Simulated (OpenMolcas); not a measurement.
**Multiconfigurational calculation, with input and output: V⁴⁺**

- system: V⁴⁺, among 6 point charges of −0.65 e at 2.1 Å, tetragonal octahedron (D4h), axial distortion 0.86, whose field is part of the energies.
- method: state-averaged SS-CASPT2, IPEA shift 0.25, imaginary shift 0.1 hartree, closed shells 3s 3p correlated, active space 1 electron in the shell 3d, basis ANO-RCC-VTZP, DKH2 scalar Hamiltonian, spin-orbit coupling by RASSI with atomic mean-field integrals (OpenMolcas)

The input:
```
&GATEWAY
Coord
1

V 0.0 0.0 0.0
Basis=ANO-RCC-VTZP
Group=XYZ
NoMove
AngMom=0.0 0.0 0.0
AMFI
XField
3 Angstrom 0
2.100000 0.000000 0.000000 -0.650000
0.000000 2.100000 0.000000 -0.650000
0.000000 0.000000 1.806000 -0.650000
&SEWARD
&RASSCF
FileOrb=start.orb
Symmetry=1
Spin=2
nActEl=1 0 0
Inactive=3 6
Ras2=5 0
CIRoot=5 5 1
SDav=5
CIMx=300
Iter=120 100
PrWF=0.3
OrbListing=Nothing
MaxOrb=0
>>> COPY $Project.JobIph JOB001
&RASSI
NrOfJobIphs=1 5
1 2 3 4 5
IphNames
JOB001
EJob
SpinOrbit
DIPRint=1.0
SOCoupling=1000.0
Subsets=2
Property=9
'ANGMOM' 1 'ANGMOM' 2 'ANGMOM' 3 'MLTPL  1' 1 'MLTPL  1' 2 'MLTPL  1' 3
'AMFI' 1 'AMFI' 2 'AMFI' 3
SOProperty=3
'ANGMOM' 1 'ANGMOM' 2 'ANGMOM' 3
>>> COPY JOB001 $Project.JobIph
&CASPT2
Multistate=5 1 2 3 4 5
NoMult
Frozen=2 3
IPEA=0.25
Imaginary=0.1
MaxIter=60
WThr=0.0 0.3 0.05
PrWF=0.5
NoMix
```

The file start.orb holds starting orbitals from an earlier step. A driver script formed the levels outside the program, from RASSI's spin-orbit matrix and the CASPT2 energies (for multi-state variants, the effective Hamiltonian), averaged over the components of each term or state. The log and the time are those of the CASPT2 step.

Output (extracts):
```
--- CASPT2 ---
Orbital specifications:
      -----------------------

      Symmetry species                           1   2
                                                ag  au
      Frozen orbitals                            2   3
      Inactive orbitals                          1   3
      Active orbitals                            5   0
      Secondary orbitals                        22  23
      Deleted orbitals                           0   0
      Number of basis functions                 30  29
Type of calculation                        SS-CASPT2
      Fock operator                              state-specific
      IPEA shift                                 0.25
      Real shift                                 0.00
      Imaginary shift                            0.10
      The input orbitals will be transformed to quasi-canonical
Reference energy:        -948.8466335585
      E2 (Non-variational):      -0.2653957829
      Shift correction:          -0.0000701229
      E2 (Variational):          -0.2654659058
      Total energy:            -949.1120994642
      Residual norm:              0.0000000399
      Reference weight:           0.96137
      Contributions to the CASPT2 correlation energy
      Active & Virtual Only:         -0.0000000003
      One Inactive Excited:          -0.0559723358
      Two Inactive Excited:          -0.2094234468
Reference energy:        -948.8418258185
      E2 (Non-variational):      -0.2654272147
      Shift correction:          -0.0000701726
      E2 (Variational):          -0.2654973873
      Total energy:            -949.1073232057
      Residual norm:              0.0000000437
      Reference weight:           0.96137
      Contributions to the CASPT2 correlation energy
      Active & Virtual Only:         -0.0000000008
      One Inactive Excited:          -0.0560672177
      Two Inactive Excited:          -0.2093599963
::    CASPT2 Root  1     Total energy:   -949.11209946
::    CASPT2 Root  2     Total energy:   -949.10732321
::    CASPT2 Root  3     Total energy:   -949.10734249
::    CASPT2 Root  4     Total energy:   -949.10734615
::    CASPT2 Root  5     Total energy:   -949.09726199
```

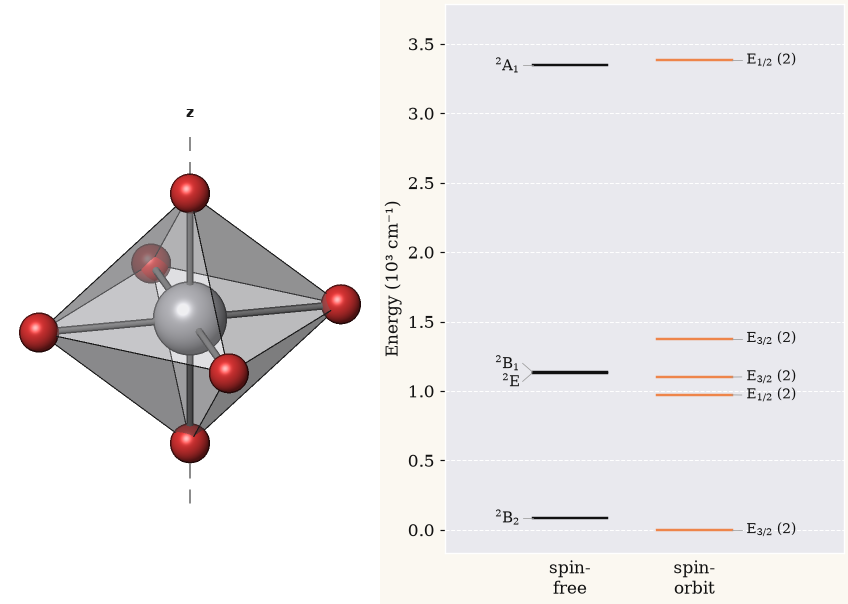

V⁴⁺ (3d) among 6 point charges of −0.65 e at 2.1 Å, arranged as: tetragonal octahedron (D4h), axial distortion 0.86, with its levels. Labels give the representation in O, Td, D4 or D3 as the site allows (double group for half-integer spin) where it could be assigned and, in brackets, the degeneracy; spin-free states, where drawn, share the zero of the spin-orbit levels. The ground level is E₃/₂, a Kramers doublet, 100 % from states of spin multiplicity 2. Its principal g values are 0.07, 1.40 and 1.40, easy-plane. The next level lies at 972 cm⁻¹ (E₁/₂). The lowest spin-free state is ²B₂, from the free-ion D term; of the same spin there follow at 1,040 cm⁻¹ (²E), 1,050 cm⁻¹ (²B₁) and 3,260 cm⁻¹ (²A₁) above it.

Key numbers:

| quantity | value |
| --- | --- |
| outcome | converged |
| energy of the lowest spin-free term | −949.11210 hartree |
| energy of the lowest spin-orbit level | −949.11250 hartree |
| CASPT2 correlation energy | −0.2655 hartree |
| largest spread among components of a term | 0.8 cm⁻¹ |
| lowest reference weight | 0.961 |
| hardware | 1 CPU thread, shared host |
| wall time | 0.62 s |

Remarks:

Limits: point charges lack covalency, field too small at true ligand charges.
